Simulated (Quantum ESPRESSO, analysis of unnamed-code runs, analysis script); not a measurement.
# Where H_i puts its levels in ScF3 (R32) (Quantum ESPRESSO)

Aim: transition levels and formation energies of H_i in ScF3 (R32), from a cell of 48 host atoms with 1 H put in.

Main program and level: Quantum ESPRESSO 7.5; Quantum ESPRESSO plane-wave DFT, PBEsol, GBRV 1.5 PBEsol potentials.

## Step 1: Set-up

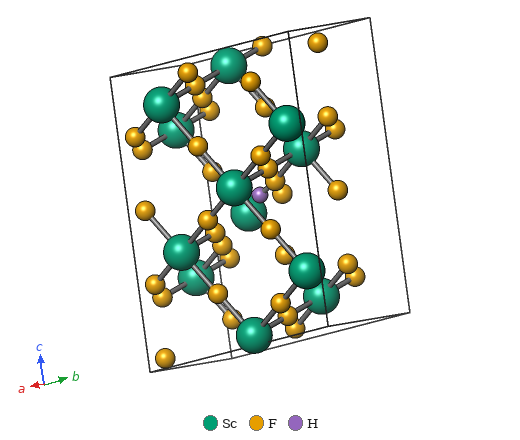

The starting structure, seen slightly off an axis (scandium teal, fluorine orange, hydrogen purple). Bonds to atoms that aren't drawn are left out.

The cell holds 49 atoms: 12 Sc, 36 F and 1 H. Its edges and angles: a = 8.978 Å, b = 8.978 Å, c = 11.352 Å, α = 71.6°, β = 71.6°, γ = 66.4°. It derives from ScF3 (space group R32). Nearest the centre at fractional (0.505, 0.577, 0.300): H49 at 0.00 Å, F11 at 0.97 Å, Sc5 at 1.04 Å, F14 at 2.18 Å, F23 at 2.22 Å, F20 at 2.30 Å, F15 at 2.34 Å, Sc6 at 2.98 Å.

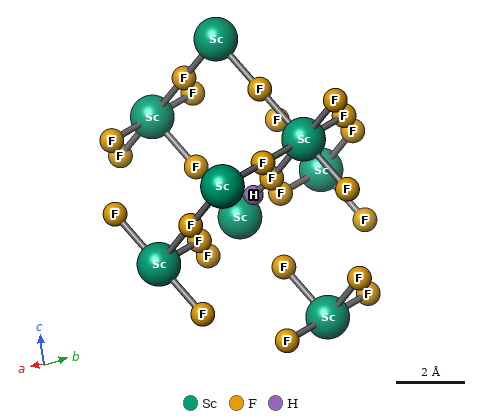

The atoms within 5 Å of the centre. Bonds to atoms that aren't drawn are left out.

Coordinates:

```xyz
49
Lattice="-2.8381 4.9158 6.9558 5.6762 0.0000 6.9558 5.6762 9.8315 0.0000" Properties=species:S:1:pos:R:3 pbc="T T T"
Sc    0.0000    0.0000    0.0000
Sc    2.8381    1.6386    2.3186
Sc    5.6762    3.2772    4.6372
Sc    0.0000    3.2772    4.6372
Sc    2.8381    4.9158    6.9558
Sc    5.6762    6.5544    9.2743
F     1.4184    0.8205    1.1593
F     4.2565    2.4591    3.4779
F     7.0946    4.0977    5.7965
F     1.4184    4.0977    5.7965
F     4.2565    5.7363    8.1150
F     4.2565    2.4591   10.4336
F     0.0014    4.9158    3.4779
F     2.8395    6.5544    5.7965
F     2.8395    3.2772    8.1150
F     0.0014    8.1930    8.1150
F     0.0014    4.9158   10.4336
F     2.8395    6.5544   12.7522
F     1.4184    2.4567    3.4779
F     4.2565    4.0953    5.7965
F     7.0946    5.7339    8.1150
F    -1.4198    4.0953    5.7965
F     1.4184    5.7339    8.1150
F     4.2565    7.3725   10.4336
Sc    2.8381    4.9158    0.0000
Sc    5.6762    6.5544    2.3186
Sc    8.5144    8.1930    4.6372
Sc    2.8381    8.1930    4.6372
Sc    5.6762    9.8315    6.9558
Sc    8.5144   11.4701    9.2743
F     4.2565    5.7363    1.1593
F     7.0946    7.3749    3.4779
F     9.9327    9.0134    5.7965
F     4.2565    9.0134    5.7965
F     7.0946   10.6520    8.1150
F     7.0946    7.3749   10.4336
F     2.8395    9.8315    3.4779
F     5.6776   11.4701    5.7965
F     5.6776    8.1930    8.1150
F     2.8395   13.1087    8.1150
F     2.8395    9.8315   10.4336
F     5.6776   11.4701   12.7522
F     4.2565    7.3725    3.4779
F     7.0946    9.0111    5.7965
F     9.9327   10.6497    8.1150
F     1.4184    9.0111    5.7965
F     4.2565   10.6497    8.1150
F     7.0946   12.2882   10.4336
H     3.5420    5.4331    7.5252
```

Known beforehand: the electronic dielectric constant, 2.25, and the static one, (8.10, 8.10, 8.12) along x, y and z, from a response run on this crystal (DFPT, PBEsol, ph.x of Quantum ESPRESSO) at that run's own cell.

The cell's shortest repeat is 9.0 Å.

## Step 2: Quantum ESPRESSO: the charge states

Each charge needs its own total energy at its own relaxed structure. These runs start from structures relaxed at a lower cutoff in the same cell. A uniform background keeps charged cells neutral.

Method: Quantum ESPRESSO plane-wave DFT, PBEsol, GBRV 1.5 PBEsol potentials. One state in full; the table below says how the others differ.

pw.in

```
&CONTROL
  calculation = 'relax'
  prefix = 'pwscf'
  outdir = './tmp'
  pseudo_dir = './pseudo'
  tprnfor = .true.
  disk_io = 'low'
  nstep = 70
  forc_conv_thr = 0.00097
  etot_conv_thr = 0.0001
/
&SYSTEM
  ibrav = 0
  nat = 49
  ntyp = 3
  ecutwfc = 40
  ecutrho = 324
  nbnd = 197
  occupations = 'smearing'
  smearing = 'fd'
  degauss = 0.00073499
  tot_charge = -1
  nosym = .true.
/
&ELECTRONS
  conv_thr = 5d-08
  electron_maxstep = 100
  mixing_beta = 0.5
/
&IONS
  ion_dynamics = 'bfgs'
/
ATOMIC_SPECIES
Sc    44.9559 sc_pbesol_v1.uspp.F.UPF
F     18.9984 f_pbesol_v1.4.uspp.F.UPF
H      1.0080 h_pbesol_v1.4.uspp.F.UPF
CELL_PARAMETERS angstrom
  -2.8381235718    4.9157743059    6.9557547279
   5.6762471436    0.0000001000    6.9557547274
   5.6762471436    9.8315484118    0.0000000010
ATOMIC_POSITIONS crystal
Sc     0.0008940550   -0.0010548668   -0.0003742819
Sc    -0.0025831696    0.3333815438    0.1667345781
[... 2 atom lines left out ...]
Sc     0.4983495737    0.5237773263    0.2630346943
Sc     0.5008872189    0.8051355446    0.4032516307
[... 3 atom lines left out ...]
F      0.5024014577    0.3381390286    0.1693361040
F      0.3941758663    0.7628892572    0.2882960406
[... 2 atom lines left out ...]
F      0.4941981385    0.3295597474    0.4169155535
F      0.5081201600    0.6575495389    0.0781376146
[... 4 atom lines left out ...]
F      0.2473633728    0.5650441561    0.2955458803
F      0.2485903204    0.9185723788    0.4701395103
[... 1 atom line left out ...]
F      0.7510204386    0.4161517130    0.2001632762
F      0.7523375680    0.7538573662    0.3727375437
[... 14 atom lines left out ...]
F      0.4927545489    0.6623979961    0.5838464650
[... 9 atom lines left out ...]
H      0.5982157381    0.5725017481    0.3748151298
K_POINTS crystal
1
0.25 0.25 0.25 1.0
```

pp_potential.in

```
&INPUTPP
  prefix = 'pwscf'
  outdir = './tmp'
  filplot = 'potential.dat'
  plot_num = 11
/
&PLOT
  nfile = 1
  filepp(1) = 'potential.dat'
  iflag = 3
  output_format = 6
  fileout = 'potential.cube'
/
```

On the command line:

```bash
$ OMP_NUM_THREADS=1 mpirun -n 4 pw.x -in pw.in > pw.out
$ OMP_NUM_THREADS=1 mpirun -n 4 pp.x -in pp_potential.in > pp_potential.out
```

Output:

```text
[shortened: banners, details of potentials and solvers, and blank lines are left out]
     one sub-group per band group will be used
     scalapack distributed-memory algorithm (size of sub-group:  2*  2 procs)
     bravais-lattice index     =            0
     lattice parameter (alat)  =      16.9657  a.u.
     unit-cell volume          =    5239.0685 (a.u.)^3
     number of atoms/cell      =           49
     number of atomic types    =            3
     number of electrons       =       386.00
     number of Kohn-Sham states=          197
     kinetic-energy cutoff     =      40.0000  Ry
     charge density cutoff     =     324.0000  Ry
     scf convergence threshold =      5.0E-08
     mixing beta               =       0.5000
     number of iterations used =            8  plain     mixing
     energy convergence thresh.=      1.0E-04
     force convergence thresh. =      9.7E-04
     Exchange-correlation= SLA  PW   PSX  PSC
                           (   1   4  10   8   0   0   0)
     nstep                     =           70
     crystal axes: (cart. coord. in units of alat)
               a(1) = (  -0.316124   0.547543   0.774766 )
               a(2) = (   0.632248   0.000000   0.774766 )
               a(3) = (   0.632248   1.095086   0.000000 )
     PseudoPot. # 1 for Sc read from file:
     sc_pbesol_v1.uspp.F.UPF
     Pseudo is Ultrasoft + core correction, Zval = 11.0
[...]
PseudoPot. # 2 for F  read from file:
     f_pbesol_v1.4.uspp.F.UPF
     Pseudo is Ultrasoft, Zval =  7.0
     PseudoPot. # 3 for H  read from file:
     h_pbesol_v1.4.uspp.F.UPF
     Pseudo is Ultrasoft, Zval =  1.0
[...]
ATOMIC_POSITIONS (crystal)
Sc               0.0008816029       -0.0010337629       -0.0003783456
[...]
Self-consistent Calculation
[...]
k = 0.0989 0.1712 0.2420 ( 22353 PWs)   bands (ev):
[...]
the Fermi energy is     3.0443 ev
!    total energy              =   -2886.41086288 Ry
[...]
convergence has been achieved in   6 iterations
     Forces acting on atoms (cartesian axes, Ry/au):
[...]
Total force =     0.004681     Total SCF correction =     0.000128
[...]
number of scf cycles    =   6
     number of bfgs steps    =   5
     energy             old  =   -2886.4108331538 Ry
     energy             new  =   -2886.4108628813 Ry
     CASE: energy            _new < energy            _old
     new trust radius        =       0.0053591926 bohr
[...]
ATOMIC_POSITIONS (crystal)
[...]
Self-consistent Calculation
[...]
k = 0.0989 0.1712 0.2420 ( 22353 PWs)   bands (ev):
   -46.2195 -46.2124 -46.2030 -46.1288 -46.1154 -46.0596 -46.0586 -46.0551
[...]
the Fermi energy is     3.0435 ev
!    total energy              =   -2886.41092493 Ry
[...]
convergence has been achieved in   7 iterations
     Forces acting on atoms (cartesian axes, Ry/au):
     atom    1 type  1   force =    -0.00030448    0.00005907   -0.00027939
[...]
Total force =     0.003442     Total SCF correction =     0.000042
[...]
bfgs converged in   8 scf cycles and   7 bfgs steps
[...]
End of BFGS Geometry Optimization
     Final energy             =   -2886.4109249309 Ry
[...]
ATOMIC_POSITIONS (crystal)
Sc               0.0004977881       -0.0008851595       -0.0000826562
[...]
JOB DONE.
```

Run time: 6.9 min. Hardware: 4 MPI ranks of Arm Neoverse V2, shared host; peak memory 2.2 GiB.

The runs, on 4 MPI ranks of Arm Neoverse V2, shared host:

```
charge  moment held (μB)                k-points   occupations    outcome  force calls  largest force component (eV/Å)     time
    −1           no spin  one point at (¼, ¼, ¼)  0.01 eV wide  converged            8                           0.019  6.9 min
    +1           no spin  one point at (¼, ¼, ¼)         fixed  converged           41                           0.024   35 min
     0                 1  one point at (¼, ¼, ¼)         fixed  converged           16                           0.024   30 min
```

## Step 3: Corrections and levels

A charged cell interacts with its periodic copies and the background. The energy of a point charge, screened by the host's static dielectric constant, removes the leading part. The potential at far atoms (Gaussian weight of 0.7 Å), less the host's and less the model's, gives a shift, which enters times the charge.

The host is the defect-free supercell at the same k-points; band edges come from the unit cell, dense mesh. Chemical potentials: F (F2 molecule), H (H2 molecule) and Sc (hcp), in the same program.

Quantum ESPRESSO, by state, in eV:

| charge | moment (μB) | energy over the host, electrons at the valence top | point-charge term | shift at far sites | its spread | correction |
| --- | --- | --- | --- | --- | --- | --- |
| −1 | 0 | -9.097 | 0.273 | 0.071 | 0.242 | 0.202 |
| +1 | 0 | -18.795 | 0.273 | 0.034 | 0.135 | 0.307 |
| 0 | 1 | -13.278 | 0.000 | 0.030 | 0.005 | 0.000 |

Potentials at atomic sites for charge −1, some of the atoms:

```
atom  distance from the model charge, at the starting site (Å)  potential less the host's (eV)  point-charge model (eV)
 Sc5                                                     0.758                           0.615                    1.802
 F23                                                     2.269                           0.262                    0.263
 Sc6                                                     2.646                           0.612                    0.166
 F24                                                     3.600                           0.322                    0.031
  F8                                                     4.035                          -0.114                    0.009
Sc28                                                     4.098                           0.186                   -0.050
 F12                                                     4.204                           0.559                   -0.061
 F16                                                     4.534                          -0.140                   -0.028
 F17                                                     4.643                          -0.176                   -0.084
 F45                                                     4.722                          -0.105                   -0.098
 Sc4                                                     4.929                           0.186                   -0.055
 F35                                                     5.137                           0.405                   -0.112
 F42                                                     5.390                          -0.175                   -0.121
 F38                                                     5.467                           0.177                   -0.115
Sc26                                                     5.739                          -0.174                   -0.123
 Sc1                                                     5.861                          -0.182                   -0.114
```

Levels between the charges obtained, the lowest state of each, in eV from the valence top:

| level | corrected | uncorrected |
| --- | --- | --- |
| (+1/0) | 5.210 | 5.517 |
| (0/−1) | 4.382 | 4.181 |

Limit set by the element alone; other compounds of these elements are not counted. Chemical potentials from the elements' reference states: F 0.00 eV, Sc -15.95 eV, H 0.00 eV. Formation energies (F-rich), with the Fermi level at the valence top and at the conduction bottom (gap 6.28 eV):

```csv
charge,at valence top (eV),at conduction bottom (eV),correction included (eV)
+1,-2.90,3.38,0.31
0,2.31,2.31,0.00
−1,6.70,0.42,0.20
```

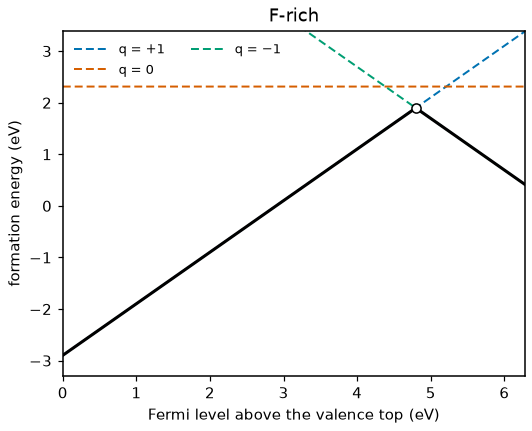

Formation energy against Fermi level; the thick line follows the lowest charge state and circles mark the transition levels.

Limit set by the element alone; other compounds of these elements are not counted. Chemical potentials from the elements' reference states: Sc 0.00 eV, F -5.32 eV, H 0.00 eV. Formation energies (Sc-rich), with the Fermi level at the valence top and at the conduction bottom (gap 6.28 eV):

```
charge  at valence top (eV)  at conduction bottom (eV)  correction included (eV)
    +1                -2.90                       3.38                      0.31
     0                 2.31                       2.31                      0.00
    −1                 6.70                       0.42                      0.20
```

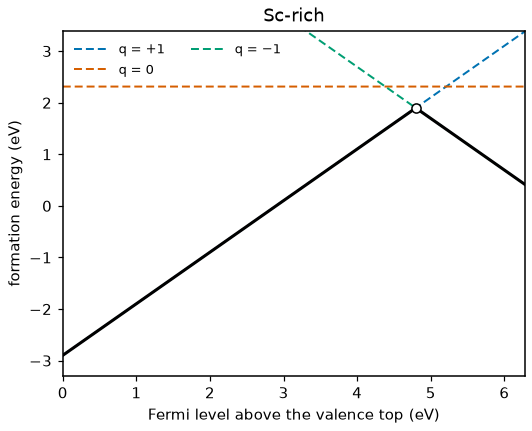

Formation energy against Fermi level; the thick line follows the lowest charge state and circles mark the transition levels.

## Step 4: Results

```json
{"gap of the host": "6.28 eV", "level (plus 1/minus 1)": "4.80 eV above the valence top", "formation energy at charge plus 1, Fermi level at the valence top, the exchanged atoms from their elements": "-2.90 eV", "formation energy at charge 0, Fermi level at the valence top, the exchanged atoms from their elements": "2.31 eV", "formation energy at charge minus 1, Fermi level at the valence top, the exchanged atoms from their elements": "6.70 eV"}
```

**Reading.** With Quantum ESPRESSO, H_i has (+1/−1) at 4.80 eV above the valence top, in a gap of 6.28 eV (charges −1 to +1 were run). The largest correction, 0.307 eV at charge +1, is 0.273 eV from the point charge and 0.034 eV from the shift. The step into charge 0 lies higher than the step out of it, so by these energies that charge is never the lowest (negative-U order). The largest move off an ideal site is 1.4 Å at charge −1 and 2.8 Å at 0; each charge was relaxed from one start, so a lower structure may have been missed. The added atom ends up to 2.8 Å from its starting site, where the model charge stands; other sites weren't tried, so a charge may sit in a place that isn't its lowest. The potential shift scatters over the far sites; times the charge that is up to 0.24 eV, a measure of how far the corrections hold. Under F-rich conditions the lowest formation energy of the charges run is negative for Fermi levels from 0.00 to 2.90 eV. Under Sc-rich conditions the lowest formation energy of the charges run is negative for Fermi levels from 0.00 to 2.90 eV. The foreign element is taken from its own standard phase; compounds that it forms with the host's elements would lower its chemical potential, for oxides and fluorides by several eV, and raise these energies as much, so the negative values may come from the reference alone. The elemental reference is the H2 molecule, taken at 0 K, with no correction of the binding and no zero-point energy. What this leaves open: one k-point off the zone centre stands for the whole zone; periodic copies of the defect are only 9.0 Å apart; PBEsol makes the gap too small and tends to spread out bound carriers.

[Logs are printed without paths, hosts, clocks, repeated set-up lines and the standing remarks that a program may print on its own settings, such as how far it seeks lower states.]

[Hosts, paths, dates, database ids (printed as entryN), source tags and the programs' standing remarks are cut or masked in the printed files.]

[Where a table of states has a column of steps, it counts the stored structures, which are thinned; the runs took as many ionic steps or more.]

[For some hosts the program warned that the k-mesh of the response run may be too coarse for force constants and the static dielectric constant; such warnings are not shown here.]
